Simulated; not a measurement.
**The g tensor of RbNiCl3, calculated**

Wanted: g, the zero-field splitting and the hyperfine couplings of RbNiCl3.

Program: an electronic-structure code. Level of theory: DFT, PBE+U, plane-wave PAW, PAW set soft_2, collinear spin, scalar-relativistic. Results are calculated unless marked as measured.

## Step 1: Starting point

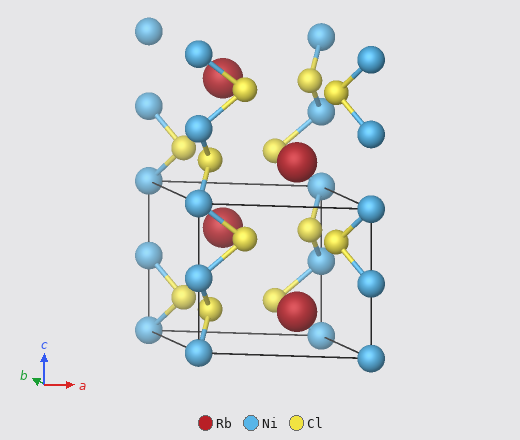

The cell as given, slightly off an axis (rubidium red, nickel blue, chlorine yellow). 1×1×2 cells are drawn. Bonds to atoms that aren't drawn are left out. Some periodic images of atoms are drawn too.

As a file:

```cif
data_structure
_symmetry_space_group_name_H-M 'P 1'
_symmetry_Int_Tables_number 1
_cell_length_a 6.9550
_cell_length_b 6.9550
_cell_length_c 5.9060
_cell_angle_alpha 90.000
_cell_angle_beta 90.000
_cell_angle_gamma 120.000
_cell_volume 247.41
loop_
_atom_site_label
_atom_site_type_symbol
_atom_site_fract_x
_atom_site_fract_y
_atom_site_fract_z
_atom_site_occupancy
Rb1 Rb 0.66667 0.33333 0.25000 1
Rb2 Rb 0.33333 0.66667 0.75000 1
Ni3 Ni 0.00000 0.00000 0.50000 1
Ni4 Ni 0.00000 0.00000 0.00000 1
Cl5 Cl 0.84340 0.68680 0.75000 1
Cl6 Cl 0.68680 0.84340 0.25000 1
Cl7 Cl 0.84340 0.15660 0.75000 1
Cl8 Cl 0.15660 0.31320 0.25000 1
Cl9 Cl 0.31320 0.15660 0.75000 1
Cl10 Cl 0.15660 0.84340 0.25000 1
```

The structure is an entry of the Crystallography Open Database.

The 2 Ni moments of the cell that is run start parallel. In a paramagnet exchange averages the ions' tensors into one line, which the cell's tensor stands for; it tells nothing where the spins pair up instead.

## Step 2: Ground state and spin-orbit pass

One collinear run gives the spin density, also at the nuclei; a second pass then couples the two spin channels by spin-orbit coupling for several directions of the moment, which gives orbital moments and direction energies. U = 5 eV on Ni is meant to offset the tendency of semilocal functionals to spread the spin.

input.yaml reads:

```yaml
crystal:
  lattice:
    - [6.955, 0.0, 0.0]
    - [-3.4775, 6.0232066833, 0.0]
    - [0.0, 0.0, 5.906]
  atoms:
    - { symbol: Rb, position: [0.6666666667, 0.3333333333, 0.25] }
    - { symbol: Rb, position: [0.3333333333, 0.6666666667, 0.75] }
    - { symbol: Ni, position: [0.0, 0.0, 0.5], spin: 2.0 }
    - { symbol: Ni, position: [0.0, 0.0, 0.0], spin: 2.0 }
    - { symbol: Cl, position: [0.8434, 0.6868, 0.75] }
    - { symbol: Cl, position: [0.6868, 0.8434, 0.25] }
    - { symbol: Cl, position: [0.8434, 0.1566, 0.75] }
    - { symbol: Cl, position: [0.1566, 0.3132, 0.25] }
    - { symbol: Cl, position: [0.3132, 0.1566, 0.75] }
    - { symbol: Cl, position: [0.1566, 0.8434, 0.25] }
magnetization:
  spin_polarized: true
kpoints:
  mp_grid: { grid: [3, 3, 3] }
scf:
  lower_state_search: "off"
  occupations: { method: fermi_dirac, width: 0.01 }
hamiltonian:
  xc: pbe
  hubbard: [{ species: Ni, l: d, u_eff: 5 }]
output:
  efg:
    contact_densities: true
    quadrupole_moments_barn: { Rb: 0.1335, Ni: 0.162, Cl: -0.08112 }
  forces: true
  eigenstates:
    nscf_kmesh: { grid: [3, 3, 3] }
    top_band: c112
    magnetocrystalline_anisotropy:
      directions:
# [... lines on directions and stored grids left out ...]
```

The run is started by

```
dft run input.yaml --threads 2 --pin off --max-ram 5120MiB --backend cpu --events-out ev --progress --plain --runs-dir out
```

Numbers of over 12 decimals in the logs are rounded to 6 here.

Output:

```text
[...]
Rb: output.efg is read without spin–orbit coupling, which moves field gradients at and beside such atoms by some per cent and up to a factor of two; PAW files take it under magnetization.noncollinear and magnetization.spin_orbit
Engine: dft, x86_64-unknown-linux-gnu
Pseudopotentials: kind: paw
Pseudopotential: Rb, paw, valence charge 9, recommended cutoff 420 eV (normal), Rb.paw
Pseudopotential: Ni, paw, valence charge 18, recommended cutoff 420 eV (normal), Ni.paw
Pseudopotential: Cl, paw, valence charge 7, recommended cutoff 420 eV (normal), Cl.paw
Functional definition: PBE
  parameter kappa = 0.804
  parameter beta = 0.066725
  exchange = pbe_x(kappa = kappa, mu = beta*pi^2/3)
  correlation = pbe_c(beta = beta)
Crystal: 10 atoms, lattice volume = 247.411 Å³
Basis set: ecut = 420 eV, 4873 PW (Γ), exchange–correlation on 96×96×80 points (8 copies of the dense FFT grid, shifted against one another)
Bands: 60, of which v1, the nominal top of the filled ones, is band 48 counted from 1 (47 counted from 0)
Symmetry: 24 space group operations
Space group: P63/mmc (ITA 194), of the structure as read, at distance tolerance 6.3e-5 Å
Magnetic group: BNS 194.263 (UNI 1493), of the structure as read, at distance tolerance 6.3e-5 Å
k-points: 6 of 27
Non-local potential: Rb, projectors of the file, l = 0: 3, l = 1: 2, l = 2: 2
Non-local potential: Ni, projectors of the file, l = 0: 3, l = 1: 2, l = 2: 3, l = 3: 1
Non-local potential: Cl, projectors of the file, l = 0: 2, l = 1: 2, l = 2: 2
PAW form: soft (Blöchl's): semilocal exchange-correlation on the pseudo side does not see the compensation charge
PAW one-centre angular grid: Rb, 110 points (default); XC on 64 Gauss nodes
PAW one-centre angular grid: Ni, 590 points (default); XC on 64 Gauss nodes
PAW one-centre angular grid: Cl, 110 points (default); XC on 64 Gauss nodes
Initial density: superposition of atomic densities (chi_scale 0.1, normalization cell, long waves kept (reshape's long-wave potential 0.01 eV rms))
Starting moments: Σ|m| = 4 μB on 2 of 10 sites
Initial wavefunctions: pseudopotential atomic-orbital guess
Functional: x = pbe(κ = 0.804, μ = 0.219515), c = pbe(β = 0.066725)
SCF iter   1: F=—  HF=-24715.263380 eV  |F-HF|=—  |Δ(HF+E_count)|=         —  Δρ=1.88e-1 (↑4.01e-2 ↓1.88e-1)  dr2=1.16e2  dr2_m=1.37e1  M=1.229 μB ∫|m|=1.272 μB  β_m=0.30  ethr=3.10e-3  ⟨swp⟩=7.7  Hψ=3035  notcnv=0
preconditioner: auto → Kerker (q_TF=auto, 2.330 Å⁻¹)  [metal: Δε(μ)=0.021 eV  Ē_g=12.249 eV  σ=0.010 eV  W_gap=0.45  n_scr=46 (ndim 8)  ℏωp=20.6 eV  f_vac=0.014  D(μ)=21.19/eV (n_scr^D=276)]
spin=Collinear: Kerker preconditioning applied to the charge; magnetization (m = ρ↑ − ρ↓) channel mixes plain (no charge-response kernel on spin).
SCF iter   2: F=—  HF=-24699.803783 eV  |F-HF|=—  |Δ(HF+E_count)|=    1.55e1  Δρ=3.84e-2 (↑3.84e-2 ↓3.33e-2)  dr2=4.06e0  dr2_m=1.39e0  M=4.000 μB ∫|m|=4.089 μB  β_m=0.30  ethr=3.10e-3  ⟨swp⟩=4.0  Hψ=1857  notcnv=0  defer=73
Mixer restart at iter 2: flushing history
preconditioner: auto → Resta (q_TF=auto, 2.330 Å⁻¹)  ε∞=4.3  [insulator: Δε(μ)=0.764 eV  Ē_g=11.345 eV  σ=0.010 eV  W_gap=1.00  n_scr=46 (ndim 8)  ℏωp=20.6 eV  f_vac=0.013  D(μ)=0.00/eV (n_scr^D=0)  ε∞_Penn≈4.3]
spin=Collinear: Resta preconditioning applied to the charge; magnetization (m = ρ↑ − ρ↓) channel mixes plain (no charge-response kernel on spin).
spin-set hold released at iteration 2 (the charge has settled, or the pull on large starting moments outlasts its swing): the magnetisation degrees of freedom join the quasi-Newton model from the next iteration; the mixer history was flushed
SCF iter   3: F=—  HF=-24699.410046 eV  |F-HF|=—  |Δ(HF+E_count)|=   3.94e-1  Δρ=2.71e-2 (↑1.68e-2 ↓2.71e-2)  dr2=2.06e0  dr2_m=7.24e-1  M=4.000 μB ∫|m|=4.082 μB  β_m=0.49  ethr=3.10e-3  ⟨swp⟩=2.5  Hψ=1461  notcnv=0  defer=86
SCF iter   4: F=—  HF=-24700.953974 eV  |F-HF|=—  |Δ(HF+E_count)|=    1.54e0  Δρ=3.42e-2 (↑1.34e-2 ↓3.42e-2)  dr2=3.86e0  dr2_m=3.08e-1  M=4.000 μB ∫|m|=4.134 μB  β_m=0.41  ethr=2.15e-3  ⟨swp⟩=3.0  Hψ=1272  notcnv=0  defer=85
SCF iter   5: F=—  HF=-24700.860996 eV  |F-HF|=—  |Δ(HF+E_count)|=   9.30e-2  Δρ=1.76e-2 (↑2.71e-3 ↓1.76e-2)  dr2=8.44e-1  dr2_m=1.80e-1  M=4.000 μB ∫|m|=4.128 μB  β_m=0.71  ethr=2.15e-3  ⟨swp⟩=2.4  Hψ=1330  notcnv=0  defer=85
SCF iter   6: F=—  HF=-24701.015032 eV  |F-HF|=—  |Δ(HF+E_count)|=   1.54e-1  Δρ=3.81e-3 (↑9.19e-4 ↓3.81e-3)  dr2=3.86e-2  dr2_m=6.76e-3  M=4.000 μB ∫|m|=4.120 μB  β_m=0.70  ethr=8.79e-4  ⟨swp⟩=3.5  Hψ=1201  notcnv=0  defer=86
SCF iter   7: F=—  HF=-24701.011963 eV  |F-HF|=—  |Δ(HF+E_count)|=   3.07e-3  Δρ=1.66e-3 (↑5.20e-4 ↓1.66e-3)  dr2=9.13e-3  dr2_m=1.00e-3  M=4.000 μB ∫|m|=4.116 μB  β_m=0.85  ethr=4.02e-5  ⟨swp⟩=4.1  Hψ=1173  notcnv=0  defer=82
SCF iter   8: F=—  HF=-24701.012164 eV  |F-HF|=—  |Δ(HF+E_count)|=   2.01e-4  Δρ=2.94e-4 (↑1.14e-4 ↓2.94e-4)  dr2=3.90e-4  dr2_m=4.85e-5  M=4.000 μB ∫|m|=4.114 μB  β_m=0.93  ethr=9.51e-6  ⟨swp⟩=2.8  Hψ=1043  notcnv=0  defer=82
SCF iter   9: F=—  HF=-24701.012201 eV  |F-HF|=—  |Δ(HF+E_count)|=   3.72e-5  Δρ=4.25e-5 (↑2.47e-5 ↓4.25e-5)  dr2=1.21e-5  dr2_m=9.55e-7  M=4.000 μB ∫|m|=4.114 μB  β_m=0.96  ethr=4.06e-7  ⟨swp⟩=2.0  Hψ=1088  notcnv=0  defer=82
SCF iter  10: F=—  HF=-24701.012089 eV  |F-HF|=—  |Δ(HF+E_count)|=   1.13e-4  Δρ=1.61e-5 (↑6.41e-6 ↓1.61e-5)  dr2=5.97e-7  dr2_m=1.20e-7  M=4.000 μB ∫|m|=4.114 μB  β_m=0.98  ethr=1.26e-8  ⟨swp⟩=2.0  Hψ=1084  notcnv=0  defer=82
SCF iter  11: F=—  HF=-24701.012090 eV  |F-HF|=—  |Δ(HF+E_count)|=   8.85e-7  Δρ=7.61e-6 (↑1.88e-6 ↓7.61e-6)  dr2=8.20e-8  dr2_m=3.07e-8  M=4.000 μB ∫|m|=4.114 μB  β_m=0.99  ethr=1.04e-10  ⟨swp⟩=19.3  Hψ=6378  notcnv=0
SCF iter  12: F=-24701.012090 eV  HF=-24701.012090 eV  |F-HF|=2.47e-8  |Δ(HF+E_count)|=   1.63e-7  Δρ=3.89e-6 (↑8.52e-7 ↓3.89e-6)  dr2=4.75e-8  dr2_m=6.49e-9  M=4.000 μB ∫|m|=4.114 μB  ethr=8.55e-11  ⟨swp⟩=8.2  Hψ=4275  notcnv=0
SCF 1 converged in 12 iterations: F = -24701.012090 eV  dr2 = 4.75e-8
  greatest PAW one-centre occupation: 1.002 electrons in one spin orbital (limit 2), on the Ni atom at site 3 (counted from 0), in its partial waves of l = 1
NSCF: frozen V_eff on 6 k-points
Magnetocrystalline anisotropy: 0 of 6 k-points coupled
Magnetocrystalline anisotropy: 6 of 6 k-points coupled
WARN: output.eigenstates.magnetocrystalline_anisotropy: its error can be most of it. The directions' energies differ by 1.01e-4 eV, and taking the induced magnetisation to first order in the spin–orbit coupling leaves an estimated error of 5.64e-5 eV. Compare self-consistent runs with magnetization.spin_orbit
SCF converged after 12 iterations
Magnetization: 4.0000 μB (50.0000 up, 46.0000 down)
Absolute magnetization: 4.1097 μB (∫|ρ↑−ρ↓|, with the PAW one-centre terms)
Spin contamination: 0.0049 ħ² per cell (⟨S²⟩ above its minimum at these occupations)
Per-site moments (μB) at R_I (Å): [(0.00278221, 1.435341), (0.00278221, 1.435341), (1.630986, 0.988178), (1.630986, 0.988178), (0.091732, 0.988178), (0.091732, 0.988178), (0.091732, 0.988178), (0.091732, 0.988178), (0.091732, 0.988178), (0.091732, 0.988178)]
Free energy (F): -24701.012090 eV
Harris-Foulkes:  -24701.012090 eV  (|F-HF|=2.47e-8)
Internal energy: -24701.012090 eV  (E = F + TS)
E sigma→0 (E₀):  -24701.012090 eV
Fermi energy:    5.059636 eV
[...]
--- Forces (eV/Å), atoms counted from 1 ---
  atom   1  Rb     0.00000000    -0.00000000    -0.00000000
  atom   2  Rb     0.00000000     0.00000000     0.00000000
  atom   3  Ni     0.00000000    -0.00000000    -0.00000000
  atom   4  Ni     0.00000000    -0.00000000     0.00000000
  atom   5  Cl     0.00000000    -0.33330511     0.00000000
  atom   6  Cl    -0.28865069    -0.16665255     0.00000000
  atom   7  Cl    -0.28865069     0.16665255     0.00000000
  atom   8  Cl     0.00000000     0.33330511    -0.00000000
  atom   9  Cl     0.28865069     0.16665255    -0.00000000
  atom  10  Cl     0.28865069    -0.16665255    -0.00000000
  max |Σ_I F_I| component: 1.11e-16 eV/Å
--- PAW observables at the nuclei: V_zz in 10²¹ V/m², potentials from the cell's mean, atoms counted from 1 ---
[...]
atom   3  Ni V_zz =    +0.081033   η = 0.0000   by run symmetry: allowed   C_q = +0.3174 MHz
            electrostatic potential = -3562.499637 V   contact ρ = 130389.744059 e/Å³   contact ρ_s (e/Å³): all electrons -1.965581, valence +2.778377
  atom   4  Ni V_zz =    +0.081033   η = 0.0000   by run symmetry: allowed   C_q = +0.3174 MHz
            electrostatic potential = -3562.499637 V   contact ρ = 130389.744059 e/Å³   contact ρ_s (e/Å³): all electrons -1.965581, valence +2.778377
[...]
atom   7  Cl V_zz =    -8.716986   η = 0.2651   by run symmetry: allowed   C_q = +17.0981 MHz
            electrostatic potential = -1774.764393 V   contact ρ = 24095.044464 e/Å³   contact ρ_s (e/Å³): all electrons +0.719647, valence +0.745793
  atom   8  Cl V_zz =    -8.716986   η = 0.2651   by run symmetry: allowed   C_q = +17.0981 MHz
            electrostatic potential = -1774.764393 V   contact ρ = 24095.044464 e/Å³   contact ρ_s (e/Å³): all electrons +0.719647, valence +0.745793
  atom   9  Cl V_zz =    -8.716986   η = 0.2651   by run symmetry: allowed   C_q = +17.0981 MHz
            electrostatic potential = -1774.764393 V   contact ρ = 24095.044464 e/Å³   contact ρ_s (e/Å³): all electrons +0.719647, valence +0.745793
  atom  10  Cl V_zz =    -8.716986   η = 0.2651   by run symmetry: allowed   C_q = +17.0981 MHz
            electrostatic potential = -1774.764393 V   contact ρ = 24095.044464 e/Å³   contact ρ_s (e/Å³): all electrons +0.719647, valence +0.745793
--- Band table (eV; the first three rows and the last of 12) ---
[...]
Occupation matrices written to <dir>
```

It took 75 s on 2 threads of Intel Xeon Platinum 8488C (Sapphire Rapids), shared host; peak memory 0.92 GiB.

The cell carries 4.00 μB, S = 1 on each ion. Ni (atom 3) has 6 Cl at 2.40 Å round it and 1.63 μB in its sphere.

Energies and orbital moments by direction:

| direction | energy (meV) | orbital moment (μB) | on atom 4 (μB) |
| --- | --- | --- | --- |
| [1 0 0] | 0.0000 | 0.2900 | 0.1499 |
| [0 1 0] | 0.0000 | 0.2900 | 0.1499 |
| [0 0 1] | 0.1015 | 0.2887 | 0.1490 |
| [1 1 0] | 0.0000 | 0.2900 | 0.1499 |
| [1 0 1] | 0.0509 | 0.2894 | 0.1495 |
| [0 1 1] | 0.0509 | 0.2894 | 0.1495 |
| [1 1 1] | 0.0340 | 0.2896 | 0.1496 |

With g(n) = 2.0023 + L(n)/S, L and S summed over the cell's ions (S = 2), fitted to a symmetric tensor and averaged over the point group, the principal values are:

| g | axis x | axis y | axis z |
| --- | --- | --- | --- |
| 2.1467 | 0.00 | 0.00 | 1.00 |
| 2.1473 | 0.00 | 1.00 | 0.00 |
| 2.1473 | 1.00 | 0.00 | 0.00 |

One ion alone (atom 4, its own sphere) gives 2.152 (mean; the three values lie within 0.002). The cell's tensor adds the ligands' share.

The direction energies differ by no more than the pass's own estimate of its error, or it warns of them, so no D is read from them.

Contact couplings, A_iso = (4μ₀/3h) μB g_N μN ρ_s(0)/2S, with the ion's S:

| atom | nucleus | atoms with this value | A_iso (MHz) |
| --- | --- | --- | --- |
| 3 | ⁶¹Ni | 2 | 58.2 |
| 5 | ³⁵Cl | 6 | 23.4 |
| 1 | ⁸⁷Rb | 2 | 7.0 |

The ion's own value rests on core polarisation and comes out too small in this program at this level.

## Step 3: Levels and settings side by side

No level is known beforehand to be right for these quantities, so the functional, U, numerical settings and the datasets are varied. All functionals run on PAW datasets made for PBE.

Times are on 2 threads of Intel Xeon Platinum 8488C (Sapphire Rapids), shared host.

| run | mesh | time | moment (μB) | g₁ | g₂ | g₃ | D (MHz) | A_iso ⁶¹Ni (MHz) | A_iso ³⁵Cl (MHz) |
| --- | --- | --- | --- | --- | --- | --- | --- | --- | --- |
| PBE+U Ni 5 eV | 3×3×3 | 75 s | 2.00 | 2.1467 | 2.1473 | 2.1473 | - | 58.2 | 23.4 |
| PBE | 3×3×3 | 82 s | 2.00 | 2.1181 | 2.1213 | 2.1213 | 75349 | 59.7 | 26.4 |
| LDA | 3×3×3 | 33 s | 2.00 | 2.1446 | 2.1540 | 2.1540 | 1.8e5 | 53.6 | 26.9 |
| PBE+U Ni 5 eV, coarser mesh | 2×2×2 | 71 s | 2.00 | 2.1467 | 2.1473 | 2.1473 | - | 58.2 | 23.3 |
| PBEsol+U Ni 5 eV | 3×3×3 | 94 s | 2.00 | 2.1653 | 2.1664 | 2.1664 | - | 61.7 | 24.0 |
| PBE+U Ni 5 eV, JTH datasets | 3×3×3 | 4.5 min | 2.00 | 2.1396 | 2.1405 | 2.1405 | - | 58.6 | 23.3 |

## Step 4: A run with a fault

One setting is now spoilt on purpose, to see whether the program objects and how far the results move.

Edit input.yaml of step 2 so:

```diff
@@ -37 +37,3 @@
 # [... lines on directions and stored grids left out ...]
+basis:
+  ecutwfc: 200
```

Output:

```text
Warning: basis.ecutwfc = 200 eV is below the records' recommended 420 eV, and the density's cutoff is lower with it unless basis.ecutrho_ratio is high enough to keep the records' density cutoff: compare with a run at a higher cutoff
[...]
Crystal: 10 atoms, lattice volume = 247.411 Å³
Basis set: ecut = 200 eV, 1585 PW (Γ), exchange–correlation on 72×72×60 points (8 copies of the dense FFT grid, shifted against one another)
Bands: 60, of which v1, the nominal top of the filled ones, is band 48 counted from 1 (47 counted from 0)
[... 1 set-up line as in the run before ...]
[...]
k-points: 6 of 27
[...]
Starting moments: Σ|m| = 4 μB on 2 of 10 sites
[...]
atom   2  Rb    -0.00000000     0.00000000     0.00000000
  atom   3  Ni     0.00000000     0.00000000     0.00000000
  atom   4  Ni     0.00000000    -0.00000000    -0.00000000
  atom   5  Cl     0.00000000    -0.13958265     0.00000000
  atom   6  Cl    -0.12088212    -0.06979133     0.00000000
  atom   7  Cl    -0.12088212     0.06979133     0.00000000
  atom   8  Cl     0.00000000     0.13958265    -0.00000000
  atom   9  Cl     0.12088212     0.06979133    -0.00000000
  atom  10  Cl     0.12088212    -0.06979133    -0.00000000
  max |Σ_I F_I| component: 1.39e-17 eV/Å
[...]
atom   3  Ni V_zz =    -0.998061   η = 0.0000   by run symmetry: allowed   C_q = -3.9095 MHz
[...]
atom   4  Ni V_zz =    -0.998061   η = 0.0000   by run symmetry: allowed   C_q = -3.9095 MHz
[...]
atom  10  Cl V_zz =    -8.847562   η = 0.2668   by run symmetry: allowed   C_q = +17.3543 MHz
[...]
--- Band table (eV; the first three rows and the last of 12) ---
[...]
Occupation matrices written to <dir>
[key lines of the parts left out:]
SCF converged after 12 iterations
Magnetization: 4.0000 μB (50.0000 up, 46.0000 down)
Free energy (F): -24668.776707 eV
Fermi energy:    4.376921 eV
```

It took 71 s on 2 threads; peak memory 0.56 GiB.

The run ends with a warning (cutoff below recommended, gradients without spin orbit), and it is unsound (the cutoff lies far under what the files want): g averages 2.1410 against 2.1471 and A_iso on Ni (atom 3) is 63.6 MHz against 58.2. The fix: keep the cutoff that the datasets recommend.

## Step 5: Outcome

```json
{
 "spin": "S = 1 on Ni (as for Ni²⁺ d⁸), 6 Cl at 2.40 Å",
 "g": "⊥ 2.1473, ∥ 2.1467",
 "A_iso on Ni, atom 3": "58.2 MHz (⁶¹Ni)",
 "A_iso on Cl, atom 5": "23.4 MHz (³⁵Cl)",
 "A_iso on Rb, atom 1": "7.0 MHz (⁸⁷Rb), unsettled: 6.7 to 10.6 over the runs"
}
```

As a paramagnet of local spins, RbNiCl3 has S = 1 on each ion and g = ⊥ 2.1473, ∥ 2.1467 (PBE+U Ni 5 eV); the run puts the contact coupling on Ni at 58 MHz. The shift is positive: in a shell more than half full the orbital moment adds to the spin. The mean g shift is +0.118 at U = 0 eV and +0.145 at U = 5 eV. The run with coarser mesh moves g by 0.0001. Over the levels the principal g values move by up to 0.0472. Other datasets (JTH, at their own cutoff of 2400 eV) move it by 0.0070. Over the levels whose D holds up it spans +2.51 cm⁻¹ (+75.3 GHz) to +5.95 cm⁻¹ (+179 GHz). Orbital moments are counted in the atomic spheres alone, and such calculations usually give late ions like this one too small a g shift. The contact coupling of a d ion comes from core polarisation, which the runs underestimate, at times by more than half, by the functional and perhaps by the program's treatment of the core; the orbital part of the hyperfine coupling isn't included. The parallel pattern is a device, not a claim about the crystal's order. In it the couplings also hold the fields sent by neighbouring ions, which cancel in part in other patterns, so they aren't those of a dilute ion.

[Logs are printed without paths, hosts, clocks, repeated set-up lines and the standing remarks that a program may print on its own settings, such as how far it seeks lower states.]

[Hosts, paths, dates, database ids (printed as entryN), source tags and the programs' standing remarks are cut or masked in the printed files.]

[A later check with an all-electron program, on Mn²⁺ in one crystal, gave about the same coupling, so for Mn the shortfall against experiment is probably not the program's treatment of the core; other ions were not checked so.]
